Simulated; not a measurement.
# Optical absorption of MgCO₃ by r²SCAN, PBEsol and LDA

Magnesite (MgCO₃) in the trigonal space group R3̄c, with a = 4.633 Å and c = 15.016 Å. The same cell was run with r²SCAN, PBEsol and LDA on 8 × 8 × 8 k-points with the bands interpolated in between, from independent transitions between the bands. The plot shows ε₂ for a field along the optic axis.

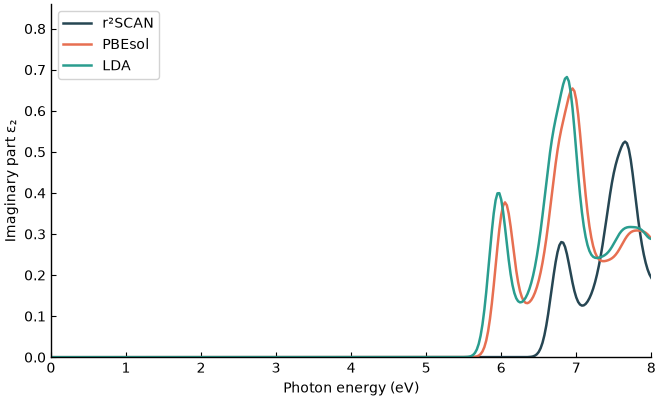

```
functional  smallest vertical gap (eV)  ε∞, field along the optic axis
    r²SCAN                        6.41                            2.37
    PBEsol                        5.67                            2.55
       LDA                        5.59                            2.58
```

r²SCAN opens the widest vertical gap, 6.41 eV, 0.82 eV more than LDA, and has the lowest ε∞. No excitons are included, and in a crystal with so wide a gap they dominate the measured onset. Local fields are left out. With r²SCAN the smallest gap of all, 5.80 eV, is indirect; the weak absorption that sets in there needs phonons and is missing here. All of these functionals as a rule give too small a gap.

Values given without a source come from calculations.

Run times and hardware (SCF, optical response and bands, MgCO3, 10 atoms, k-mesh 6×6×6, dense mesh 8×8×8), all on 8 threads of Arm Neoverse V2, shared host:

| level | cutoff | wall time |
| --- | --- | --- |
| PBEsol | 420 eV | 22 s |
| LDA | 420 eV | 22 s |
| r2SCAN | 500 eV | 42 s |
